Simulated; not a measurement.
# CH₃Ge (doublet): a spread of methods, bases and active spaces at twist about Ge1–C2 = 0.0°

What do other methods, bases and active spaces give for CH₃Ge (doublet) at this geometry, and how long do they take?

Method: the settings change from run to run; program: unnamed code, Gaussian basis.

## 1. The geometry

The geometry derives from a PBE0/def2-TZVP stationary point (not a proven minimum). One half is turned about the bond named; the halves are rigid. No spin-orbit coupling is included. The filled d shell of Ge may be among the frozen orbitals whatever the setting's name suggests; the logs give the count.

5 atoms, charge 0, spin multiplicity 2.

Atoms are counted from 1 here; the program's logs count them from 0.

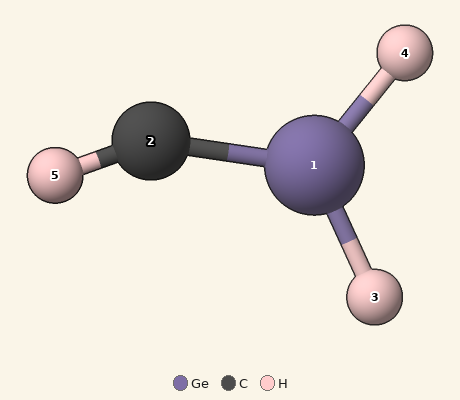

The structure; germanium purple, carbon dark grey, hydrogen pink; atoms are numbered from 1 in the order of the file.

## 2. HF/6-31G

Contents of in.yaml:

```yaml
crystal:
  periodic: [false, false, false]
  atoms:
    - {symbol: Ge, position_ang: [0.000000, 0.009227, 0.252245]}
    - {symbol: C, position_ang: [0.000000, -0.092669, -1.495242]}
    - {symbol: H, position_ang: [0.000000, 1.336281, 1.011005]}
    - {symbol: H, position_ang: [0.000000, -1.253031, 1.102338]}
    - {symbol: H, position_ang: [0.000000, 0.356035, -2.474658]}
basis:
  gaussian: {orbitals: 6-31G}
magnetization: {spin_polarized: false, initial_magnetization: 1}
hamiltonian: {xc: hf}
output: {forces: true, orbitals: {seedname: orbitals}}
```

Command:

```console
> dft run in.yaml --threads 1 --pin off --events-out ev --progress --plain --max-ram 2393MiB
```

The program printed:

```text
Functional definition: HF
  name "HF"
  cite "Fock, Z. Phys. 61, 126 (1930) doi:10.1007/BF01340294"
  parent pbe
  exchange = exact_x
  correlation = 0
475 factors; integrals over basis functions are off by at most 4.5e-4 eV
mean field evaluation 1: about -57536.1784 eV, gradient 1.8e1 eV
mean field evaluation 2: about -57536.1820 eV, gradient 1.8e1 eV
mean field evaluation 4: about -57537.7319 eV, gradient 2.5e0 eV
mean field evaluation 8: about -57537.7769 eV, gradient 1.4e-1 eV
mean field evaluation 16: about -57537.2774 eV, gradient 3.7e0 eV
mean field evaluation 32: about -57519.6711 eV, gradient 5.4e0 eV
mean field -57537.77711555 eV, -2114.4743084902 hartree, gradient 2.3e-5 eV, S^2 0.750000; 0 other end points of the search recorded, 0 dependent functions left out
the calculation of the forces begins
reference -57537.77711555 eV, -2114.4743084902 hartree; 21, 20 occupied and 23, 24 virtual orbitals, 475 factors
Total energy: -57537.77711555 eV, -2114.4743084902 hartree
Atom 0 at     0.000000     0.009227     0.252245 Å, force    -0.000000     0.091083     0.018146 eV/Å
Atom 1 at     0.000000    -0.092669    -1.495242 Å, force    -0.000000     0.081619    -0.376347 eV/Å
Atom 2 at     0.000000     1.336281     1.011005 Å, force     0.000000    -0.084742    -0.047802 eV/Å
Atom 3 at     0.000000    -1.253031     1.102338 Å, force     0.000000     0.046181    -0.051211 eV/Å
Atom 4 at     0.000000     0.356035    -2.474658 Å, force     0.000000    -0.134141     0.457214 eV/Å
Dipole moment:    -0.000000     0.108132     0.165579 e Å
```

Run time: 0.84 s. Hardware: 1 thread of Arm Neoverse V1, shared host.

## 3. CASCI(3,5)/STO-3G

Changes to in.yaml since step 2:

```diff
@@ -9,5 +9,6 @@
 basis:
-  gaussian: {orbitals: 6-31G}
+  gaussian: {orbitals: STO-3G}
 magnetization: {spin_polarized: false, initial_magnetization: 1}
-hamiltonian: {xc: hf}
-output: {forces: true, orbitals: {seedname: orbitals}}
+correlation: {active_space: {window: {electrons: 3, orbitals: 5}, fixed_orbitals: true}}
+scf: {lower_state_search: off}
+output: {forces: true}
```

The command is unchanged.

The program printed (excerpt; [...] marks lines left out):

```text
Functional definition: HF
  name "HF"
  cite "Fock, Z. Phys. 61, 126 (1930) doi:10.1007/BF01340294"
  parent pbe
[...]
283 factors; integrals over basis functions are off by at most 3.1e-5 eV
[...]
mean field -56891.89635936 eV, -2090.7386284941 hartree, gradient 7.2e-6 eV, S^2 0.750000; 0 other end points of the search recorded, 0 dependent functions left out
reference -56891.89635936 eV, -2090.7386284941 hartree; 21, 20 occupied and 5, 6 virtual orbitals, 283 factors
state -56893.32879249 eV, -2090.7912694406 hartree
[...]
Total energy: -56893.32879249 eV, -2090.7912694406 hartree
Atom 0 at     0.000000     0.009227     0.252245 Å, force    -0.000000     0.257026    -1.477258 eV/Å
Atom 1 at     0.000000    -0.092669    -1.495242 Å, force     0.000000    -0.567204     3.347792 eV/Å
Atom 2 at     0.000000     1.336281     1.011005 Å, force    -0.000000    -1.869145    -0.934241 eV/Å
Atom 3 at     0.000000    -1.253031     1.102338 Å, force    -0.000000     1.778945    -1.180226 eV/Å
Atom 4 at     0.000000     0.356035    -2.474658 Å, force    -0.000000     0.400378     0.243933 eV/Å
Dipole moment:    -0.000000     0.031454     0.065708 e Å
Checks for a lower state left out: starts, cluster_reference, orbital_swaps, neighbouring_geometries, increment
```

Wall time 0.3 s (1 thread of Arm Neoverse V1, shared host).

From the report: 24 determinants; active occupations 1.79, 1.00, 0.21, 0.00, 0.00.

## 4. HF/6-31G*

Changes to in.yaml since step 3:

```diff
@@ -9,6 +9,5 @@
 basis:
-  gaussian: {orbitals: STO-3G}
-magnetization: {spin_polarized: false, initial_magnetization: 1}
-correlation: {active_space: {window: {electrons: 3, orbitals: 5}, fixed_orbitals: true}}
-scf: {lower_state_search: off}
-output: {forces: true}
+  gaussian: {orbitals: "6-31G*"}
+magnetization: {spin_polarized: true, initial_magnetization: 1}
+hamiltonian: {xc: hf}
+output: {orbitals: {seedname: orbitals}}
```

Same command.

The program printed:

```text
Functional definition: HF
  name "HF"
  cite "Fock, Z. Phys. 61, 126 (1930) doi:10.1007/BF01340294"
  parent pbe
  exchange = exact_x
  correlation = 0
548 factors; integrals over basis functions are off by at most 6.8e-4 eV
mean field evaluation 1: about -57537.9934 eV, gradient 1.4e1 eV
mean field evaluation 2: about -57538.0074 eV, gradient 1.4e1 eV
mean field evaluation 4: about -57539.6741 eV, gradient 2.5e0 eV
mean field evaluation 8: about -57539.8121 eV, gradient 1.1e0 eV
mean field evaluation 16: about -57540.1576 eV, gradient 2.1e-5 eV
mean field evaluation 32: about -57540.1576 eV, gradient 5.1e-5 eV
mean field -57540.15756643 eV, -2114.5617884468 hartree, gradient 1.8e-5 eV, S^2 1.301186; 2 other end points of the search recorded, 0 dependent functions left out
reference -57540.15756643 eV, -2114.5617884468 hartree; 21, 20 occupied and 35, 36 virtual orbitals, 548 factors
Total energy: -57540.15756643 eV, -2114.5617884468 hartree
```

Wall time 1.3 s (1 thread of Arm Neoverse V1, shared host).

From the report: ⟨S²⟩ of the determinant 1.301 (pure doublet: 0.75). The determinant is far from a pure spin state, so its energy mixes those of several spin states (harmless only where they are near-degenerate, as at dissociation).

## 5. MP2 on UHF/STO-3G

Changes to in.yaml since step 4:

```diff
@@ -9,5 +9,7 @@
 basis:
-  gaussian: {orbitals: "6-31G*"}
+  gaussian: {orbitals: STO-3G}
 magnetization: {spin_polarized: true, initial_magnetization: 1}
-hamiltonian: {xc: hf}
-output: {orbitals: {seedname: orbitals}}
+hamiltonian: {pseudopotentials: {relativity: scalar}}
+correlation: {method: mp2, electrons: outside_noble_gas}
+scf: {lower_state_search: light}
+output: {forces: true}
```

Same command.

The program printed (excerpt; [...] marks lines left out):

```text
Functional definition: HF
  name "HF"
  cite "Fock, Z. Phys. 61, 126 (1930) doi:10.1007/BF01340294"
  parent pbe
[...]
284 factors; integrals over basis functions are off by at most 3.1e-5 eV
[...]
mean field -57350.51432464 eV, -2107.5925278557 hartree, gradient 8.2e-7 eV, S^2 1.432706; 2 other end points of the search recorded, 0 dependent functions left out
15 core orbitals not correlated, not the lowest: weight in the atoms' cores, before any rotation towards them, 0.804 or more for the frozen orbitals, at most 0.183 for the correlated occupied ones
reference -57350.51432464 eV, -2107.5925278557 hartree; 6, 5 occupied and 5, 6 virtual orbitals, 284 factors
second order -1.52150336 eV of doubles, -0.00000000 eV of singles
[...]
Total energy: -57352.03582800 eV, -2107.6484420729 hartree
Relativity: scalar
Atom 0 at     0.000000     0.009227     0.252245 Å, force     0.000000     0.139494    -1.152445 eV/Å
Atom 1 at     0.000000    -0.092669    -1.495242 Å, force    -0.000000    -0.581456     3.485781 eV/Å
Atom 2 at     0.000000     1.336281     1.011005 Å, force    -0.000000    -1.573856    -0.876317 eV/Å
Atom 3 at     0.000000    -1.253031     1.102338 Å, force    -0.000000     1.478001    -1.016233 eV/Å
Atom 4 at     0.000000     0.356035    -2.474658 Å, force     0.000000     0.537818    -0.440786 eV/Å
Dipole moment:     0.000000     0.038079     0.060712 e Å
```

It took 0.48 s on 1 thread of Arm Neoverse V1, shared host.

From the report: ⟨S²⟩ of the determinant 1.433 (pure doublet: 0.75). The determinant is far from a pure spin state, so its energy mixes those of several spin states (harmless only where they are near-degenerate, as at dissociation).

## 6. CCSD on UHF/6-31G*

Changes to in.yaml since step 5:

```diff
@@ -9,7 +9,4 @@
 basis:
-  gaussian: {orbitals: STO-3G}
+  gaussian: {orbitals: "6-31G*", fitting: {mean_field: def2-universal-jkfit}}
 magnetization: {spin_polarized: true, initial_magnetization: 1}
-hamiltonian: {pseudopotentials: {relativity: scalar}}
-correlation: {method: mp2, electrons: outside_noble_gas}
-scf: {lower_state_search: light}
-output: {forces: true}
+correlation: {method: ccsd, electrons: valence, diis_vectors: 2}
```

Launched as before.

The program printed (excerpt; [...] marks lines left out):

```text
Functional definition: HF
  name "HF"
  cite "Fock, Z. Phys. 61, 126 (1930) doi:10.1007/BF01340294"
  parent pbe
[...]
395 factors; integrals over basis functions are off by at most 9.8e-2 eV
[...]
mean field -57540.15484466 eV, -2114.5616884235 hartree, gradient 2.0e-6 eV, S^2 1.301229; 7 other end points of the search recorded, 0 dependent functions left out
determinant -57540.15484466 eV, -2114.5616884235 hartree, with singles and doubles -57550.03533294 eV, -2114.9247896707 hartree
determinant -57538.24738246 eV, -2114.4915904807 hartree, with singles and doubles -57548.22188153 eV, -2114.8581465603 hartree
determinant -57537.70791647 eV, -2114.4717654710 hartree, with singles and doubles -57547.13889450 eV, -2114.8183475211 hartree
10 core orbitals not correlated: weight in the atoms' cores, before any rotation towards them, 1.000 or more for the frozen orbitals, at most 0.000 for the correlated occupied ones
reference -57540.15484466 eV, -2114.5616884235 hartree; 11, 10 occupied and 35, 36 virtual orbitals, 395 factors
second order -9.14567452 eV of doubles, -0.00000000 eV of singles
cycle   1  -9.87816825 eV  change    2.3e-3 eV  update   5.1e-3
[...]
cycle  17  -9.89492887 eV  change    1.3e-5 eV  update   5.3e-6
Total energy: -57550.04977353 eV, -2114.9253203525 hartree
```

Wall time 11 s (1 thread of Arm Neoverse V1, shared host).

From the report: ⟨S²⟩ of the determinant 1.301 (pure doublet: 0.75); correlation -9.8949 eV; T1 0.048; largest double amplitude 0.17. The determinant is far from a pure spin state, so its energy mixes those of several spin states (harmless only where they are near-degenerate, as at dissociation).

## 7. BCCD(T) on ROHF/cc-pVDZ

Changes to in.yaml since step 6:

```diff
@@ -9,4 +9,5 @@
 basis:
-  gaussian: {orbitals: "6-31G*", fitting: {mean_field: def2-universal-jkfit}}
-magnetization: {spin_polarized: true, initial_magnetization: 1}
-correlation: {method: ccsd, electrons: valence, diis_vectors: 2}
+  gaussian: {orbitals: cc-pVDZ}
+magnetization: {spin_polarized: false, initial_magnetization: 1}
+correlation: {method: bccd_t, electrons: outside_noble_gas}
+accuracy: high
```

Launched as before.

The program printed (excerpt; [...] marks lines left out):

```text
Functional definition: HF
  name "HF"
  cite "Fock, Z. Phys. 61, 126 (1930) doi:10.1007/BF01340294"
  parent pbe
[...]
1202 factors; integrals over basis functions are off by at most 4.4e-9 eV
[...]
mean field -57546.81436195 eV, -2114.8064211700 hartree, gradient 1.8e-8 eV, S^2 0.750000; 6 other end points of the search recorded, 0 dependent functions left out
[...]
determinant -57546.81436195 eV, -2114.8064211700 hartree, with singles and doubles -57553.52712967 eV, -2115.0531108335 hartree
determinant -57545.45353327 eV, -2114.7564116383 hartree, with singles and doubles -57551.83141948 eV, -2114.9907946335 hartree
determinant -57543.43692343 eV, -2114.6823025935 hartree, with singles and doubles -57549.75946348 eV, -2114.9146516551 hartree
determinant -57546.75628822 eV, -2114.8042869998 hartree, with singles and doubles -57553.52190364 eV, -2115.0529187805 hartree
determinant -57546.75628822 eV, -2114.8042869998 hartree, with singles and doubles -57553.52452678 eV, -2115.0530151793 hartree
determinant -57546.81436195 eV, -2114.8064211700 hartree, with singles and doubles -57553.52936970 eV, -2115.0531931531 hartree
unrestricted determinant -57547.32613808 eV, -2114.8252285957 hartree, S^2 1.2833
15 core orbitals not correlated: weight in the atoms' cores, before any rotation towards them, 0.999 or more for the frozen orbitals, at most 0.001 for the correlated occupied ones
reference -57546.81436195 eV, -2114.8064211700 hartree; 6, 5 occupied and 35, 36 virtual orbitals, 1202 factors
second order -5.67088527 eV of doubles, -0.06393915 eV of singles
cycle   1  -6.70422811 eV  change    1.1e-2 eV  update   1.0e-2
[...]
cycle  28  -6.70534651 eV  change   2.4e-10 eV  update  6.4e-10
perturbative correction -0.25573774 eV, -0.0093981884 hartree
Total energy: -57553.77544620 eV, -2115.0622362976 hartree
```

It took 22 s on 1 thread of Arm Neoverse V1, shared host.

From the report: correlation -6.9611 eV; largest double amplitude 0.16.

## 8. The runs in one table

Where basis and cores are those of an earlier RCCSDT(Q)/cc-pVDZ run (-57553.8353 eV), and the state is the same kind, the miss against it is given.

```tsv
level	correlated	functions	energy (eV)	from RCCSDT(Q) (meV)	time
HF/6-31G		44	-57537.7771		0.84 s
CASCI(3,5)/STO-3G		26	-56893.3288		0.3 s
HF/6-31G*		56	-57540.1576		1.3 s
MP2 on UHF/STO-3G (relativity set)	outside noble gas	26	-57352.0358		0.48 s
CCSD on UHF/6-31G*	valence	56	-57550.0498		11 s
BCCD(T) on ROHF/cc-pVDZ	outside noble gas	56	-57553.7754	59.9	22 s
```

## 9. Summary of results

| quantity | value |
| --- | --- |
| runs | 6 |
| quickest | CASCI(3,5)/STO-3G, 0.3 s |
| slowest | BCCD(T) on ROHF/cc-pVDZ, 22 s |

In words: Total energies in different bases, with other cores or another treatment of relativity can't be set against each other. BCCD(T) on ROHF/cc-pVDZ took 73 times as long as CASCI(3,5)/STO-3G; the jobs differ in more than the method.
